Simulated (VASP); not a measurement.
**In2Bi: structure and properties in VASP**

Aim: relax In2Bi with LDA, compute its properties on that cell and hold them against experiment. The steps: full relaxation (LDA), second relaxation, single point with fields (LDA), bands along the symmetry lines (LDA), density of states (LDA), independent-particle dielectric function (LDA), field gradients at the nuclei (LDA) and band structure (LDA), changed input. The start is a cell from a database of measured crystal structures.

Method: LDA; plane waves and PAW (In_d, Bi_d), in VASP 6.6.1.

**Measured values to reproduce.**

“Magnetization signature of topological surface states in a non-symmorphic superconductor” (2021, arxiv:2105.11850) reports for In2Bi, hexagonal, by single-crystal X-ray diffraction, Mo K-alpha (spherical stoichiometric single crystal, 0.3 mm diameter, 150 K): lattice constant a (a of primitive hexagonal cell) 5.4728 ± 0.0008 Å [measured at 150 K; strong X-ray absorption in a crystal too large for full data collection]; lattice constant c (c of primitive hexagonal cell) 6.5333 ± 0.0012 Å [measured at 150 K; strong X-ray absorption in a crystal too large for full data collection].

Report form: the programs' logs are mostly left out.

## Step 1: The starting structure

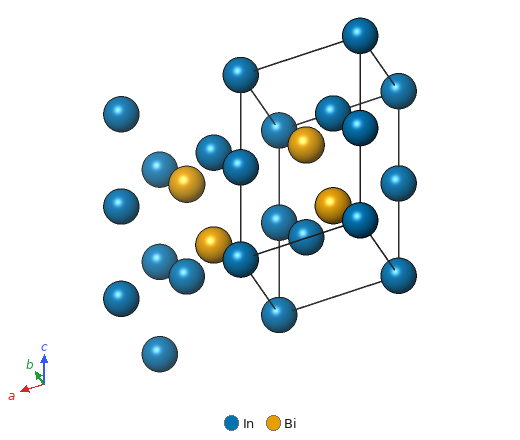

The cell as given, from a free direction (indium blue, bismuth orange). 2×1×1 cells are drawn. Some periodic images of atoms are drawn too.

Structure file:

```cif
data_structure
_symmetry_space_group_name_H-M 'P6_3/mmc'
_symmetry_Int_Tables_number 194
_cell_length_a 5.4760
_cell_length_b 5.4760
_cell_length_c 6.5400
_cell_angle_alpha 90.000
_cell_angle_beta 90.000
_cell_angle_gamma 120.000
_cell_volume 169.84
loop_
_atom_site_label
_atom_site_type_symbol
_atom_site_symmetry_multiplicity
_atom_site_Wyckoff_symbol
_atom_site_fract_x
_atom_site_fract_y
_atom_site_fract_z
_atom_site_occupancy
In1 In 2 a 0.00000 0.00000 0.00000 1
In2 In 2 d 0.33333 0.66667 0.75000 1
Bi1 Bi 2 c 0.33333 0.66667 0.25000 1
```

## Step 2: Full relaxation (LDA)

The start need not lie at this functional's minimum. ISIF = 3 frees volume, shape and positions, and EDIFFG sets the threshold on forces and stress at which the search stops. LDA, the lowest rung, knows the local density alone.

The input, INCAR:

```
SYSTEM = In2Bi
PREC = Accurate
ENCUT = 400
EDIFF = 1E-06
NELM = 100
ISMEAR = 1
SIGMA = 0.2
LREAL = .FALSE.
ALGO = Normal
GGA = CA
NBANDS = 50
LORBIT = 11
LWAVE = .FALSE.
LCHARG = .FALSE.
KPAR = 4
IBRION = 2
NSW = 60
ISIF = 3
EDIFFG = -0.01
```

The input, POSCAR:

```
In2Bi
1.0
    5.4760000000      0.0000000000      0.0000000000
   -2.7380000000      4.7423551111      0.0000000000
    0.0000000000      0.0000000000      6.5400000000
In Bi
4 2
Direct
    0.0000000000      0.0000000000      0.0000000000
    0.0000000000      0.0000000000      0.5000000000
    0.3333333333      0.6666666667      0.7500000000
    0.6666666667      0.3333333333      0.2500000000
    0.3333333333      0.6666666667      0.2500000000
    0.6666666667      0.3333333333      0.7500000000
```

The input, KPOINTS:

```
Automatic mesh
0
Gamma
5 5 4
0 0 0
```

PAW data sets: In_d and Bi_d (LDA family, release 64).

On the command line:

```sh
$ mpirun -np 4 vasp_std
```

Wall time 57 s (4 MPI ranks of AMD EPYC 9R45, shared host); peak memory 0.88 GiB; 3.4 min of CPU time.

The k-mesh is coarse for a metal. The run keeps the 24 symmetry operations of its start, so it cannot find a distortion of lower symmetry.

Step by step:

```csv
step,energy less that of the first step (eV),largest force (eV/Å),pressure (GPa),volume (Å³)
1,0.0000,0.0000,-2.33,169.84
2,-0.1310,0.0000,0.68,159.86
3,-0.1313,0.0000,0.49,160.32
4,-0.1386,0.0000,0.08,161.70
5,-0.1386,0.0000,0.08,161.78
6,-0.1385,0.0000,0.02,161.94
7,-0.1386,0.0000,0.06,161.81
8,-0.1387,0.0000,-0.02,162.05
```

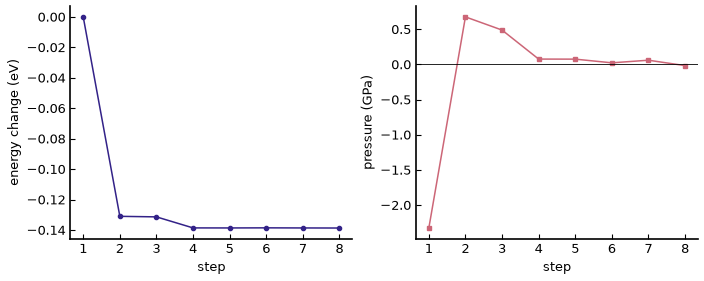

Energy and pressure along the relaxation.

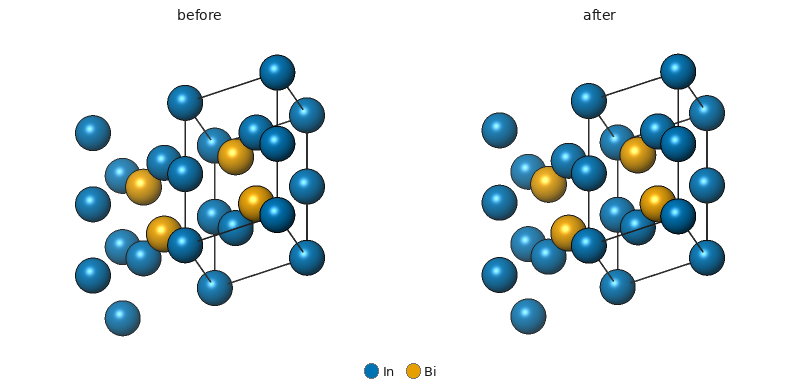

Before and after, at one scale.

```csv
"conventional cell, symmetrised",before,after,change
a (Å),5.476,5.308,-3.1 %
b (Å),5.476,5.308,-3.1 %
c (Å),6.540,6.642,+1.6 %
volume (Å³/atom),28.31,27.01,-4.6 %
```

The relaxed structure:

```cif
data_structure
_symmetry_space_group_name_H-M 'P 1'
_symmetry_Int_Tables_number 1
_cell_length_a 5.3076
_cell_length_b 5.3076
_cell_length_c 6.6421
_cell_angle_alpha 90.000
_cell_angle_beta 90.000
_cell_angle_gamma 120.000
_cell_volume 162.05
loop_
_atom_site_label
_atom_site_type_symbol
_atom_site_fract_x
_atom_site_fract_y
_atom_site_fract_z
_atom_site_occupancy
In1 In 0.00000 0.00000 0.00000 1
In2 In 0.00000 0.00000 0.50000 1
In3 In 0.33333 0.66667 0.75000 1
In4 In 0.66667 0.33333 0.25000 1
Bi5 Bi 0.33333 0.66667 0.25000 1
Bi6 Bi 0.66667 0.33333 0.75000 1
```

Numbers from this step:

- electrons: 82
- bands: 50
- irreducible k-points: 15
- symmetry operations: 24
- free energy (TOTEN): -22.00 eV
- energy at zero smearing: -22.00 eV
- Fermi energy: 7.748 eV
- pressure: -0.01649 GPa
- metallic: yes
- SCF cycles over all ionic steps: 60

It ends with forces that vanish by symmetry and a pressure of -0.02 GPa. The volume lies -4.6 % from that of the database's start, which holds the thermal and zero-point expansion of its experiment. LDA is known to overbind.

## Step 3: Second relaxation

The basis stayed that of the start cell while the cell moved. A rerun from the cell reached resets it; the error of the finite cutoff stays.

INCAR is that of step 2.

Changes to POSCAR since step 2:

```diff
@@ -2,5 +2,5 @@
 1.0
-    5.4760000000      0.0000000000      0.0000000000
-   -2.7380000000      4.7423551111      0.0000000000
-    0.0000000000      0.0000000000      6.5400000000
+    5.3076297636      0.0000000000      0.0000000000
+   -2.6538148818      4.5965422091      0.0000000000
+    0.0000000000      0.0000000000      6.6421009580
 In Bi
```

KPOINTS is that of step 2.

On the command line:

```sh
$ mpirun -np 4 vasp_std
```

It took 17 s on 4 MPI ranks; peak memory 0.83 GiB; 61 s of CPU time.

Little changed from the start: no atom moved by 0.005 Å and no cell edge by 0.1 %.

This step gave:

- Fermi energy: 7.774 eV
- pressure: 0.03437 GPa
- SCF cycles over all ionic steps: 19

It ends with forces that vanish by symmetry and a pressure of 0.03 GPa.

## Step 4: Single point with fields (LDA)

A single point on the relaxed cell gives a clean self-consistent state, with density, ELF and potential written out.

Changes to INCAR since step 3:

```diff
@@ -13,7 +13,5 @@
 LWAVE = .FALSE.
-LCHARG = .FALSE.
-KPAR = 4
-IBRION = 2
-NSW = 60
-ISIF = 3
-EDIFFG = -0.01
+LCHARG = .TRUE.
+ISIF = 2
+LELF = .TRUE.
+LVHAR = .TRUE.
```

Changes to POSCAR since step 3:

```diff
@@ -2,5 +2,5 @@
 1.0
-    5.3076297636      0.0000000000      0.0000000000
-   -2.6538148818      4.5965422091      0.0000000000
-    0.0000000000      0.0000000000      6.6421009580
+    5.3027491976      0.0000000000      0.0000000000
+   -2.6513745988      4.5923155149      0.0000000000
+    0.0000000000      0.0000000000      6.6403466881
 In Bi
```

KPOINTS is that of step 3.

On the command line:

```sh
$ mpirun -np 4 vasp_std
```

Wall time 12 s (4 MPI ranks); peak memory 0.51 GiB.

Numbers from this step:

* SCF cycles: 12
* bands: 52
* pressure: 0.03439 GPa

Valence electrons inside each PAW sphere by angular momentum. Sphere charges, by row:

```csv
atom,s (e),p (e),d (e),tot (e)
In1,1.068,0.416,9.849,11.33
In2,1.068,0.416,9.849,11.33
In3,1.006,0.537,9.855,11.4
In4,1.006,0.537,9.855,11.4
Bi5,1.525,1.408,9.917,12.85
Bi6,1.525,1.408,9.917,12.85
```

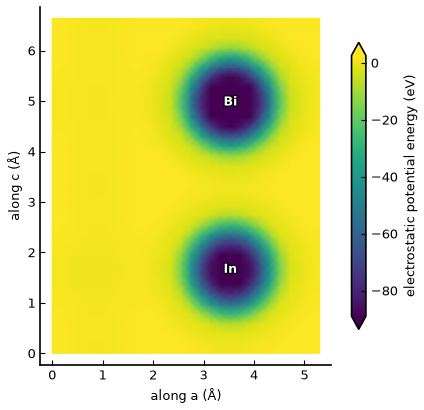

Electrostatic potential energy in the ac plane at fractional y = 0.333, with atoms of In and Bi within 0.2 Å of it. With pseudopotentials it is smooth inside the atoms' cores, unlike the true potential.

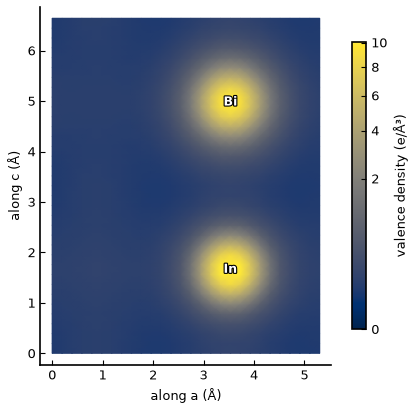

Valence density in the ac plane at fractional y = 0.333, with atoms of In and Bi within 0.2 Å of it. It is the smooth field of the valence electrons, not physical close to the nuclei. The colour scale is stretched toward low values.

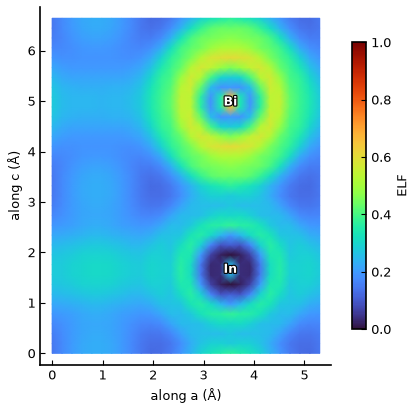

ELF in the ac plane at fractional y = 0.333, with atoms of In and Bi within 0.2 Å of it. It is the smooth field of the valence electrons, not physical close to the nuclei.

In this run the pressure is 0.03 GPa, small enough to go on.

## Step 5: Bands along the symmetry lines (LDA)

Levels along the symmetry lines show where the bands peak and cross; KPOINTS_OPT computes them in the converged potential.

The input, INCAR:

```
SYSTEM = In2Bi
PREC = Accurate
ENCUT = 400
EDIFF = 1E-06
NELM = 100
ISMEAR = 1
SIGMA = 0.2
LREAL = .FALSE.
ALGO = Normal
GGA = CA
NBANDS = 60
LORBIT = 11
LWAVE = .FALSE.
LCHARG = .FALSE.
KPAR = 4
```

POSCAR is that of step 4.

KPOINTS is that of step 4.

The input, KPOINTS_OPT:

```
Line mode
16
Line-mode
Reciprocal
  0.00000000   0.00000000   0.00000000 GAMMA
  0.50000000   0.00000000   0.00000000 M

  0.50000000   0.00000000   0.00000000 M
  0.33333333   0.33333333   0.00000000 K

  0.33333333   0.33333333   0.00000000 K
  0.00000000   0.00000000   0.00000000 GAMMA

  0.00000000   0.00000000   0.00000000 GAMMA
  0.00000000   0.00000000   0.50000000 A

  0.00000000   0.00000000   0.50000000 A
  0.50000000   0.00000000   0.50000000 L

  0.50000000   0.00000000   0.50000000 L
  0.33333333   0.33333333   0.50000000 H

  0.33333333   0.33333333   0.50000000 H
  0.00000000   0.00000000   0.50000000 A

  0.50000000   0.00000000   0.50000000 L
  0.50000000   0.00000000   0.00000000 M

  0.33333333   0.33333333   0.00000000 K
  0.33333333   0.33333333   0.50000000 H
```

On the command line:

```sh
$ mpirun -np 4 vasp_std
```

It took 88 s on 4 MPI ranks; peak memory 1.1 GiB.

Spin-orbit coupling is off here; with elements this heavy it splits and shifts levels by tenths of an eV or more.

Numbers from this step:

```yaml
bands: 60
pressure: 0.04933 GPa
```

Electronic bands along the path, in eV, zero at the Fermi level; # counts the bands kept:

```csv
point,#6,#7,#8,#9,#10,#11,#12,#13
Γ,-1.80,-1.80,-1.76,-0.41,-0.28,-0.28,0.18,0.43
M,-3.81,-1.85,-1.66,-1.17,1.34,1.93,2.48,3.68
K,-3.15,-3.15,-0.39,0.01,0.01,2.15,2.55,2.55
Γ,-1.80,-1.80,-1.76,-0.41,-0.28,-0.28,0.18,0.43
A,-1.88,-1.88,-1.88,-1.07,-1.07,-0.26,-0.26,-0.26
L,-3.26,-0.58,-0.58,0.46,0.46,2.48,2.48,3.19
H,-0.44,-0.27,-0.27,-0.17,-0.17,0.95,0.95,1.79
A,-1.88,-1.88,-1.88,-1.07,-1.07,-0.26,-0.26,-0.26
jump to L,-3.26,-0.58,-0.58,0.46,0.46,2.48,2.48,3.19
M,-3.81,-1.85,-1.66,-1.17,1.34,1.93,2.48,3.68
jump to K,-3.15,-3.15,-0.39,0.01,0.01,2.15,2.55,2.55
H,-0.44,-0.27,-0.27,-0.17,-0.17,0.95,0.95,1.79
```

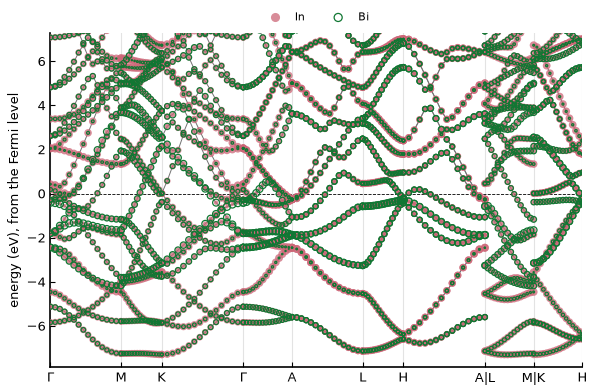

Electronic bands along the path; dots are coloured as in the legend, and their area grows with the weight.

There is no gap at this level.

## Step 6: Density of states (LDA)

A density of states needs more k-points than a total energy; ISMEAR = -5 takes tetrahedra, and LORBIT projects the states on the PAW spheres. The mesh is finer than in the run before.

Changes to INCAR since step 5:

```diff
@@ -5,3 +5,3 @@
 NELM = 100
-ISMEAR = 1
+ISMEAR = -5
 SIGMA = 0.2
@@ -15 +15,2 @@
 KPAR = 4
+NEDOS = 2001
```

POSCAR is that of step 5.

The input, KPOINTS:

```
Automatic mesh
0
Gamma
7 7 5
0 0 0
```

On the command line:

```sh
$ mpirun -np 4 vasp_std
```

Run time: 16 s. Hardware: 4 MPI ranks; peak memory 0.98 GiB.

With tetrahedra the forces and stress of a metal are not exact derivatives of the energy.

Numbers from this step:

| Quantity | Value |
| --- | --- |
| irreducible k-points | 24 |
| free energy (TOTEN) | -21.90 eV |
| Fermi energy | 7.727 eV |
| pressure | 0.3434 GPa |
| DOS at the Fermi level | 3.849 states/eV/cell |

The density of states has structure finer than the step of the table below, so its rows give means over 1 eV, whole bins alone (the curve runs from -12.0 to 4.76 eV). Peaks (eV: height): total -10.7: 6.05, -2.0: 4.54, 1.3: 4.91, 3.1: 5.61; In p 1.3: 1.10, 1.6: 1.04, 3.1: 1.39, 4.1: 0.999; Bi p -2.0: 0.872, -1.6: 0.960, -0.7: 1.12, 3.1: 0.905; In s -7.1: 1.17, -6.6: 0.963, -5.9: 1.10, -4.3: 1.01; In d -10.7: 0.262, 1.6: 0.111, 3.1: 0.174, 4.1: 0.136.

States under -12.0 eV and over 4.8 eV are left out. Density of states against energy, zero at the Fermi level; means over each step; values in states/eV/cell:

```csv
energy (eV),total,In p,Bi p,In s,In d,Bi s
-11,3.30,0.0597,0.00464,0.0882,0.110,2.13
-10,0.00759,1.0e-4,4.1e-6,8.8e-5,3.6e-4,0.00524
-9,0,0,0,0,0,0
-8,0,0,0,0,0,0
-7,1.77,0.0501,0.147,0.646,0.0189,0.0751
-6,2.49,0.0833,0.209,0.888,0.0242,0.190
-5,1.72,0.106,0.140,0.618,0.0162,0.0517
-4,1.89,0.151,0.163,0.650,0.0187,0.0348
-3,2.41,0.368,0.433,0.284,0.0307,0.0302
-2,3.36,0.478,0.685,0.418,0.0599,0.0398
-1,3.08,0.368,0.804,0.340,0.0648,0.0316
0,2.54,0.477,0.425,0.273,0.0488,0.0612
1,2.99,0.676,0.423,0.252,0.0675,0.0513
2,3.36,0.855,0.423,0.176,0.0908,0.0437
3,3.81,0.968,0.563,0.195,0.117,0.0343
4,3.31,0.869,0.475,0.130,0.117,0.0319
```

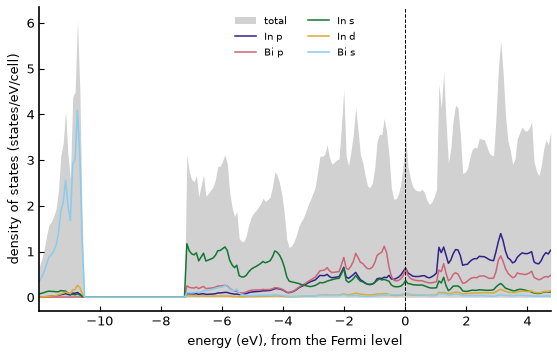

Density of states against energy.

The finer mesh and the other smearing move the Fermi level by -0.05 eV from the 5×5×4 run, a small shift, which tests the Fermi level alone. Of the states within 0.3 eV of the Fermi level, the largest shares in the PAW spheres are In p 19 %, Bi p 17 % and In s 10 %. The rest lies in smaller channels or between the spheres.

## Step 7: Independent-particle dielectric function (LDA)

LOPTICS sums transitions from filled to empty bands. NBANDS is raised for it.

The input, INCAR:

```
SYSTEM = In2Bi
PREC = Accurate
ENCUT = 400
EDIFF = 1E-06
NELM = 100
ISMEAR = 1
SIGMA = 0.2
LREAL = .FALSE.
ALGO = Normal
GGA = CA
NBANDS = 89
LORBIT = 11
LWAVE = .FALSE.
LCHARG = .FALSE.
KPAR = 4
LOPTICS = .TRUE.
NEDOS = 1500
CSHIFT = 0.1
```

POSCAR is that of step 6.

KPOINTS is that of step 6.

On the command line:

```sh
$ mpirun -np 4 vasp_std
```

The job ended after 26 s (4 MPI ranks; peak memory 1.9 GiB; 1.7 min of CPU time).

These are independent-particle spectra without excitons or local fields, and fine structure depends on the mesh and on CSHIFT. The intraband (Drude) part is not in this spectrum.

Numbers from this step:

```
SCF cycles              : 11
bands                   : 89
free energy (TOTEN)     : -21.88 eV
energy at zero smearing : -21.88 eV
Fermi energy            : 7.716 eV
pressure                : 0.4087 GPa
```

The imaginary dielectric function has structure finer than the step of the table below, so its rows give means over 2 eV, whole bins alone (the curve runs from 0 to 25.0 eV). Peaks (eV: height): xx 0.2: 294; zz 0.5: 82.5, 1.2: 61.2, 1.6: 67.7.

Table of imaginary dielectric function by photon energy; means over each step:

```csv
photon energy (eV),xx,zz
2,33.9,36.0
4,5.24,5.71
6,1.50,1.78
8,0.713,0.848
10,0.301,0.416
12,0.270,0.346
14,0.273,0.297
16,0.428,0.459
18,0.393,0.381
20,0.371,0.401
22,0.267,0.270
```

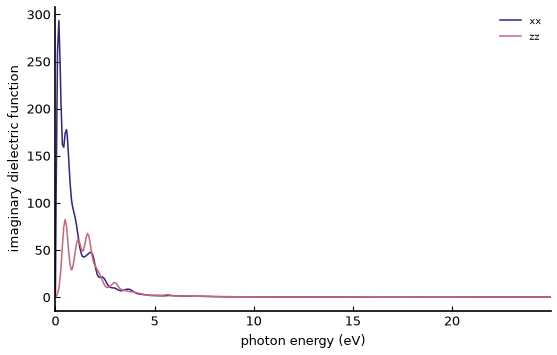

Imaginary dielectric function, plotted against photon energy.

(Continued in part 2 of 2.)

[Lines on the potential files, build, host, timing and source positions are cut from VASP's logs without a mark.]

[Logs are printed without paths, hosts, clocks, repeated set-up lines and the standing remarks that a program may print on its own settings, such as how far it seeks lower states.]

[Hosts, paths, dates, database ids (printed as entryN), source tags and the programs' standing remarks are cut or masked in the printed files.]

[A measured line is paired with the nearest computed mode of its activity, which favours agreement.]

[In band tables of VASP the shares of atoms and orbitals are scaled to a sum of 1 inside the atoms' spheres.]
